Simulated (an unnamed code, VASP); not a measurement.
# Sn4Pd: VASP beside the unnamed code, part 2 of 2

Aim: how closely do two programs agree when they are given the same cell, functional and k mesh?  The cell comes out of the VASP series on this material, whose earlier steps may have relaxed, scaled or displaced it; both programs get it as it stands.

VASP 6.6.1 and the unnamed code.

So far. Step 2 (unnamed code: single point, PBE with D3(BJ)): The run ends at a pressure of 0.04 GPa, with forces up to 0.040 eV/Å. Step 3 (VASP: single point, PBE with D3(BJ)): The run ends at a pressure of -0.09 GPa, with forces up to 0.041 eV/Å.

### Step 4. Side by side

Known differences besides the PAW data sets themselves: the data sets hold 148 valence electrons in the unnamed code (default PAW (the set named soft_2) files) and 132 in VASP; the cutoff is 420 eV in the unnamed code and 400 eV in VASP. Total energies have different zeros and are not compared.

The two programs side by side:

```
      quantity  unnamed  VASP  difference
pressure (GPa)    0.04  -0.09       +0.12
```

Forces (eV/Å; atoms numbered as in POSCAR):

| atom | unnamed code x, y, z | VASP x, y, z |
| --- | --- | --- |
| Sn1 | -0.002, -0.039, 0.008 | -0.003, -0.038, 0.013 |
| Sn2 | 0.002, -0.039, -0.008 | 0.003, -0.038, -0.013 |
| Sn3 | -0.002, -0.039, -0.008 | -0.003, -0.038, -0.013 |
| Sn4 | 0.002, -0.039, 0.008 | 0.003, -0.038, 0.013 |
| Sn5 | 0.002, 0.039, -0.008 | 0.003, 0.038, -0.013 |
| Sn6 | -0.002, 0.039, 0.008 | -0.003, 0.038, 0.013 |
| Sn7 | 0.002, 0.039, 0.008 | 0.003, 0.038, 0.013 |
| Sn8 | -0.002, 0.039, -0.008 | -0.003, 0.038, -0.013 |
| Pd9 | 0.000, 0.000, 0.000 | 0.000, 0.000, 0.000 |
| Pd10 | 0.000, 0.000, 0.000 | 0.000, 0.000, 0.000 |

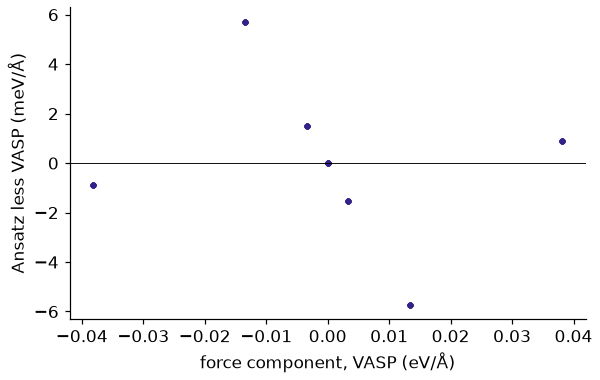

Difference of the force components against their size.

The forces differ by 3.1 meV/Å r.m.s., which is 14.7 % of the r.m.s. force of 0.02 eV/Å (both taken over all components). The unnamed code's pressure holds a Pulay correction of 0.05 GPa; VASP's holds none.

### Step 5. VASP: band structure, PBE with D3(BJ), spin-orbit coupling

The same path points are solved in both programs, so levels can be compared one by one.

INCAR

```
SYSTEM = Sn4Pd
PREC = Accurate
ENCUT = 400
EDIFF = 1E-06
NELM = 100
ISMEAR = 1
SIGMA = 0.2
LREAL = .FALSE.
ALGO = Normal
GGA = PE
IVDW = 12
LNONCOLLINEAR = .TRUE.
MAGMOM = 0 0 0 0 0 0 0 0 0 0 0 0 0 0 0 0 0 0 0 0 0 0 0 0 0 0 0 0 0 0
NBANDS = 162
GGA_COMPAT = .FALSE.
LASPH = .TRUE.
LSORBIT = .TRUE.
LMAXMIX = 4
LORBIT = 11
LWAVE = .FALSE.
LCHARG = .FALSE.
KPAR = 2
NCORE = 4
```

POSCAR

```
Sn4Pd
1.0
    3.2378176200     -5.7858498800      0.0000000000
    3.2378176200      5.7858498800      0.0000000000
    0.0000000000      0.0000000000      6.3351411800
Sn Pd
8 2
Direct
    0.0417792750      0.2979906100      0.8302381140
    0.7020093900      0.9582207250      0.1697618860
    0.5417792750      0.7979906100      0.6697618860
    0.2020093900      0.4582207250      0.3302381140
    0.4582207250      0.2020093900      0.6697618860
    0.7979906100      0.5417792750      0.3302381140
    0.9582207250      0.7020093900      0.8302381140
    0.2979906100      0.0417792750      0.1697618860
    0.5000000000      0.5000000000      0.0000000000
    0.0000000000      0.0000000000      0.5000000000
```

KPOINTS

```
Automatic mesh
0
Gamma
3 3 3
0 0 0
```

KPOINTS_OPT

```
Line mode
12
Line-mode
Reciprocal
  0.00000000   0.00000000   0.00000000 GAMMA
  0.32829075   0.32829075   0.00000000 X

  0.32829075   0.32829075   0.00000000 X
  0.00000000   0.50000000   0.00000000 S

  0.00000000   0.50000000   0.00000000 S
  0.00000000   0.50000000   0.50000000 R

  0.00000000   0.50000000   0.50000000 R
  0.32829075   0.32829075   0.50000000 A

  0.32829075   0.32829075   0.50000000 A
  0.00000000   0.00000000   0.50000000 Z

  0.00000000   0.00000000   0.50000000 Z
  0.00000000   0.00000000   0.00000000 GAMMA

  0.00000000   0.00000000   0.00000000 GAMMA
 -0.50000000   0.50000000   0.00000000 Y

 -0.50000000   0.50000000   0.00000000 Y
 -0.32829075   0.67170925   0.00000000 X1

 -0.32829075   0.67170925   0.00000000 X1
 -0.32829075   0.67170925   0.50000000 A1

 -0.32829075   0.67170925   0.50000000 A1
 -0.50000000   0.50000000   0.50000000 T

 -0.50000000   0.50000000   0.50000000 T
 -0.50000000   0.50000000   0.00000000 Y

  0.00000000   0.00000000   0.50000000 Z
 -0.50000000   0.50000000   0.50000000 T
```

PAW data sets: Sn_d and Pd (PBE family, release 64).

Started as:

```sh
$ mpirun -np 8 vasp_ncl
```

Numbers of over 12 decimals in the logs are rounded to 6 here.

Output:

```text
[banner, memory and clock lines left out]
running    8 mpi-ranks, on    1 nodes
[...]
LDA part: xc-table for (Slater+PW92), standard interpolation
 POSCAR, INCAR and KPOINTS ok, starting setup
[...]
entering main loop
       N       E                     dE             d eps       ncg     rms          rms(c)
DAV:   1     0.176640841067E+04    0.17664E+04   -0.48074E+04  2640   0.226E+03
DAV:   2     0.312193741698E+03   -0.14542E+04   -0.14167E+04  2592   0.666E+02
DAV:   3    -0.118944608886E+02   -0.32409E+03   -0.30724E+03  2668   0.248E+02
DAV:   4    -0.431848574225E+02   -0.31290E+02   -0.29714E+02  2984   0.806E+01
[...]
DAV:  13    -0.438772522186E+02   -0.15688E-05   -0.61064E-06  3000   0.123E-02    0.731E-03
DAV:  14    -0.438772512159E+02    0.10027E-05   -0.19400E-06  2160   0.916E-03    0.339E-03
DAV:  15    -0.438772507530E+02    0.46286E-06   -0.65199E-07  1648   0.445E-03
   1 F= -.48246939E+02 E0= -.48245418E+02  d E =-.456401E-02  mag=    -0.0000     0.0000     0.0000
 Start KPOINTS_OPT (optional k-point list driver)
k-point batch [1-8\144]
       N       E                     dE             ncg
DAV:   1     0.846319974973E+04    0.46607E+04     2648
DAV:   2    -0.340132634168E+04   -0.11865E+05     2592
DAV:   3    -0.601708011753E+04   -0.26158E+04     2700
DAV:   4    -0.624981889208E+04   -0.23274E+03     2928
[...]
DAV:   8    -0.625862351155E+04   -0.16276E-03     3984
DAV:   9    -0.625862351433E+04   -0.27869E-05     2776
DAV:  10    -0.625862351448E+04   -0.14695E-06     1792
[...]
k-point batch [137-144\144]
       N       E                     dE             ncg
DAV:   1     0.834578485927E+04   -0.92959E+04     2608
DAV:   2    -0.338451785484E+04   -0.11730E+05     2592
DAV:   3    -0.595347859715E+04   -0.25690E+04     2720
DAV:   4    -0.619817417616E+04   -0.24470E+03     2920
[...]
DAV:   8    -0.620830221213E+04   -0.16992E-03     3912
DAV:   9    -0.620830221548E+04   -0.33581E-05     2904
DAV:  10    -0.620830221563E+04   -0.14093E-06     1784
```

Hardware: 8 MPI ranks of Intel Xeon 6975P-C (Granite Rapids), shared host.

OUTCAR, selected parts (step 5):

```text
 Edisp (eV)   -4.36969

  Total       0.54039    -0.30531    -0.09065     0.00000     0.00000     0.00000
  in kB       3.64765    -2.06084    -0.61187     0.00000     0.00000     0.00000
  external pressure =        0.32 kB  Pullay stress =        0.00 kB

 POSITION                                       TOTAL-FORCE (eV/Angst)
 -----------------------------------------------------------------------------------
      1.10011      1.48240      5.25968        -0.023714     -0.048693     -0.038917
      5.37552      1.48240      1.07547         0.023714     -0.048693      0.038917
      4.33793      1.48240      4.24304        -0.023714     -0.048693      0.038917
      2.13770      1.48240      2.09211         0.023714     -0.048693     -0.038917
      2.13770     -1.48240      4.24304         0.023714      0.048693      0.038917
      4.33793     -1.48240      2.09211        -0.023714      0.048693     -0.038917
      5.37552     -1.48240      5.25968         0.023714      0.048693     -0.038917
      1.10011     -1.48240      1.07547        -0.023714      0.048693      0.038917
      3.23782      0.00000      0.00000        -0.000000      0.000000      0.000000
      0.00000      0.00000      3.16757        -0.000000      0.000000      0.000000
 -----------------------------------------------------------------------------------
    total drift:                                0.000000      0.000000      0.000000

  FREE ENERGIE OF THE ION-ELECTRON SYSTEM (eV)
  ---------------------------------------------------
  free  energy   TOTEN  =       -48.2469392523 eV

  energy  without entropy=      -48.2423752445  energy(sigma->0) =      -48.24541792

 magnetization (x)
# of ion       s       p       d       tot
------------------------------------------
    1       -0.000  -0.000   0.000  -0.000
    2        0.000   0.000  -0.000   0.000
    3        0.000   0.000  -0.000   0.000
    4       -0.000  -0.000   0.000  -0.000
    5       -0.000  -0.000   0.000  -0.000
    6        0.000   0.000  -0.000   0.000
    7        0.000   0.000  -0.000   0.000
    8       -0.000  -0.000   0.000  -0.000
    9        0.000   0.000   0.000   0.000
   10        0.000   0.000   0.000   0.000
--------------------------------------------------
tot          0.000  -0.000   0.000   0.000

 magnetization (y)
# of ion       s       p       d       tot
------------------------------------------
    1       -0.000   0.000  -0.000  -0.000
    2       -0.000   0.000  -0.000  -0.000
    3        0.000  -0.000   0.000   0.000
    4        0.000  -0.000   0.000   0.000
    5       -0.000   0.000  -0.000  -0.000
    6       -0.000   0.000  -0.000  -0.000
    7        0.000  -0.000   0.000   0.000
    8        0.000  -0.000   0.000   0.000
    9        0.000   0.000   0.000   0.000
   10        0.000   0.000   0.000   0.000
--------------------------------------------------
tot         -0.000  -0.000   0.000  -0.000

 magnetization (z)
# of ion       s       p       d       tot
------------------------------------------
    1       -0.000   0.000  -0.000  -0.000
    2        0.000  -0.000   0.000   0.000
    3       -0.000   0.000  -0.000  -0.000
    4        0.000  -0.000   0.000   0.000
    5       -0.000   0.000  -0.000  -0.000
    6        0.000  -0.000   0.000   0.000
    7       -0.000   0.000  -0.000  -0.000
    8        0.000  -0.000   0.000   0.000
    9        0.000   0.000   0.000   0.000
   10        0.000   0.000   0.000   0.000
--------------------------------------------------
tot          0.000  -0.000   0.000  -0.000

[... 1 part as in an earlier step ...]

[... 2 further parts left out ...]
[key lines of the parts left out:]
E-fermi :   8.8488
```

The run ends at a pressure of 0.03 GPa, with forces up to 0.067 eV/Å.

### Step 6. The unnamed code: band structure, PBE with D3(BJ), spin-orbit coupling

The same cell, functional, mesh and smearing now go to the unnamed code, which takes its cutoff from its data sets.

The cell comes out of the VASP series on this material, whose earlier steps may have relaxed, scaled or displaced it; both programs get it as it stands.

input.yaml

```yaml
crystal:
  lattice:
    - [3.23781762, -5.78584988, 0.0]
    - [3.23781762, 5.78584988, 0.0]
    - [0.0, 0.0, 6.33514118]
  atoms:
    - { symbol: Sn, position: [0.041779275, 0.29799061, 0.830238114] }
    - { symbol: Sn, position: [0.70200939, 0.958220725, 0.169761886] }
    - { symbol: Sn, position: [0.541779275, 0.79799061, 0.669761886] }
    - { symbol: Sn, position: [0.20200939, 0.458220725, 0.330238114] }
    - { symbol: Sn, position: [0.458220725, 0.20200939, 0.669761886] }
    - { symbol: Sn, position: [0.79799061, 0.541779275, 0.330238114] }
    - { symbol: Sn, position: [0.958220725, 0.70200939, 0.830238114] }
    - { symbol: Sn, position: [0.29799061, 0.041779275, 0.169761886] }
    - { symbol: Pd, position: [0.5, 0.5, 0.0] }
    - { symbol: Pd, position: [0.0, 0.0, 0.5] }
hamiltonian:
  xc: pbe
  pseudopotentials: { kind: paw_fr }
  dispersion: d3bj
magnetization:
  noncollinear: true
  spin_orbit: true
kpoints:
  mp_grid: { grid: [3, 3, 3] }
  band_path:
    path:
      - [0.0, 0.0, 0.0]
      - [0.11938, 0.11938, 0.0]
      - [0.2686, 0.2686, 0.0]
      - [0.2686, 0.35951, 0.0]
      - [0.11938, 0.43756, 0.0]
      - [0.0, 0.5, 0.0]
      - [0.0, 0.5, 0.22727]
      - [0.0, 0.5, 0.45455]
      - [0.08953, 0.45317, 0.5]
      - [0.23876, 0.37512, 0.5]
      - [0.29845, 0.29845, 0.5]
      - [0.14922, 0.14922, 0.5]
      - [0.0, 0.0, 0.5]
      - [0.0, 0.0, 0.31818]
      - [0.0, 0.0, 0.09091]
      - [-0.04545, 0.04545, 0.0]
      - [-0.27273, 0.27273, 0.0]
      - [-0.5, 0.5, 0.0]
      - [-0.43756, 0.56244, 0.0]
      - [-0.35951, 0.64049, 0.0]
      - [-0.32829, 0.67171, 0.09091]
      - [-0.32829, 0.67171, 0.31818]
      - [-0.32829, 0.67171, 0.5]
      - [-0.40634, 0.59366, 0.5]
      - [-0.48439, 0.51561, 0.5]
      - [-0.5, 0.5, 0.36364]
      - [-0.5, 0.5, 0.13636]
      - [-0.04545, 0.04545, 0.5]
      - [-0.27273, 0.27273, 0.5]
      - [-0.5, 0.5, 0.5]
    npoints: 1
scf:
  occupations: { method: methfessel_paxton, width: 0.2 }
  n_extra_bands: 22
output:
  forces: true
  stress: true
  eigenvalues: true
  write_density: true
  write_potential: true
  elf: true
  volumetric_format: npy
```

Started as:

```sh
$ dft run input.yaml --threads 4 --pin off --max-ram 9216MiB --backend cpu --events-out ev --progress --plain --runs-dir out
```

Output:

```text
[...]
non-collinear run that drives no moment, with spin-orbit: no starting moment large enough to seed its density (crystal.atoms[].spin), no starting occupations that ask for one, no magnetisation constraint and no magnetic field, so the semilocal B_xc is pinned to zero
Crystal: 10 atoms, lattice volume = 237.359 Å³
[...]
k-point 1: bands = [... 144 lower, 10.5293, 10.5293, 13.1003, 13.1003, 13.6394, 13.6394, 13.9012, 13.9012, ... 18 higher]
  k-point 2: bands = [... 144 lower, 11.7342, 11.7342, 12.5166, 12.5166, 12.5358, 12.5358, 13.1159, 13.1159, ... 18 higher]
  k-point 7: bands = [... 144 lower, 11.8218, 11.8218, 12.5811, 12.5811, 12.6622, 12.6622, 13.1471, 13.1471, ... 18 higher]
[key lines of the parts left out:]
SCF converged after 12 iterations
Magnetization: |M| = 0.0000 μB,  M = (+0.0000, +0.0000, +0.0000) μB
Free energy (F): -62167.251285 eV
Fermi energy:    12.625183 eV
P = ⅓ Tr σ = 0.1012 GPa (1.012 kbar)
```

Run time: 2.7 min. Hardware: 4 threads of Arm Neoverse V1, shared host; peak memory 3.2 GiB.

### Step 7. Side by side

What differs besides the data sets and the points named for the pairs above, as far as they apply: spin-orbit coupling enters by fully relativistic files in the unnamed code and inside the spheres in VASP; the data sets hold 148 valence electrons in the unnamed code (fully relativistic PAW (standard-fr) files) and 132 in VASP. Total energies have different zeros and are not compared.

Compared:

```csv
quantity,unnamed code,VASP,difference
pressure (GPa),0.10,0.03,+0.07
```

Forces (eV/Å; atoms numbered as in POSCAR):

```
atom         unnamed x, y, z            VASP x, y, z
 Sn1  -0.023, -0.052, -0.039  -0.024, -0.049, -0.039
 Sn2    0.023, -0.052, 0.039    0.024, -0.049, 0.039
 Sn3   -0.023, -0.052, 0.039   -0.024, -0.049, 0.039
 Sn4   0.023, -0.052, -0.039   0.024, -0.049, -0.039
 Sn5     0.023, 0.052, 0.039     0.024, 0.049, 0.039
 Sn6   -0.023, 0.052, -0.039   -0.024, 0.049, -0.039
 Sn7    0.023, 0.052, -0.039    0.024, 0.049, -0.039
 Sn8    -0.023, 0.052, 0.039    -0.024, 0.049, 0.039
 Pd9     0.000, 0.000, 0.000     0.000, 0.000, 0.000
Pd10     0.000, 0.000, 0.000     0.000, 0.000, 0.000
```

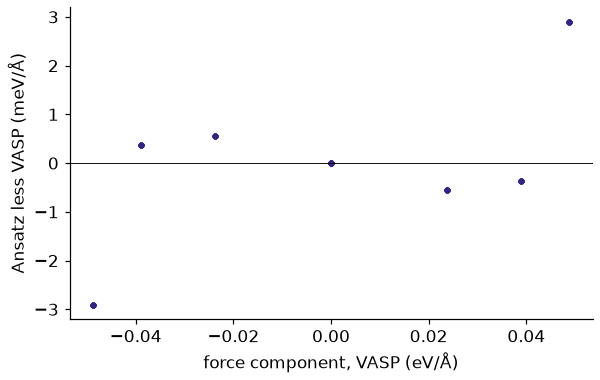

Difference of the force components against their size.

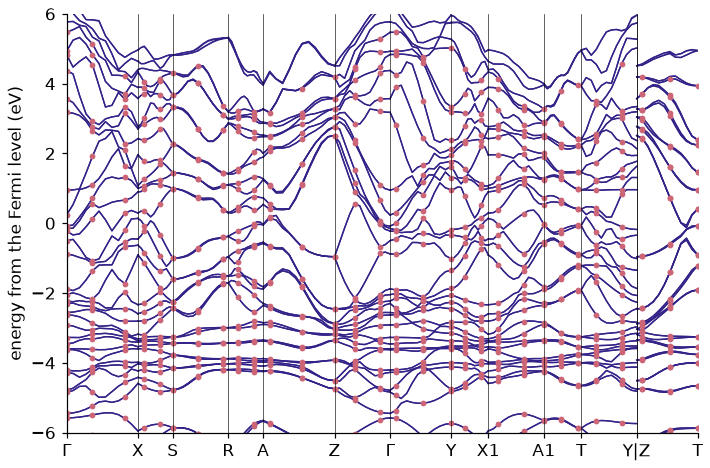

Bands from VASP (lines) and levels from the unnamed code (dots). Dots without a line are higher empty bands that the VASP plot leaves out.

The forces differ by 1.5 meV/Å r.m.s., which is 4.5 % of the r.m.s. force of 0.03 eV/Å (both taken over all components). Levels from 3 eV below to 2 eV above the Fermi level differ by 2 meV r.m.s. and 7 meV at most; each VASP level is matched to the nearest of the unnamed code, which flatters the figure a little. The unnamed code's pressure holds a Pulay correction of 0.05 GPa; VASP's holds none.

### Step 8. What came out

| Property | Result |
| --- | --- |
| difference in pressure (single point, PBE with D3(BJ)) | 0.12 GPa |
| r.m.s. difference of levels near the Fermi level (band structure, PBE with D3(BJ), spin-orbit coupling) | 1.8 meV |

In words: The difference in pressure is 0.12 GPa (single point, PBE with D3(BJ)), within the 1 GPa picked in this series as the mark of a large difference. Differences of this kind measure data sets and numerical settings, not the functional's error against experiment.

[Lines on the potential files, build, host, timing and source positions are cut from VASP's logs without a mark.]

[Logs are printed without paths, hosts, clocks, repeated set-up lines and the standing remarks that a program may print on its own settings, such as how far it seeks lower states.]

[Hosts, paths, dates, database ids (printed as entryN), source tags and the programs' standing remarks are cut or masked in the printed files.]
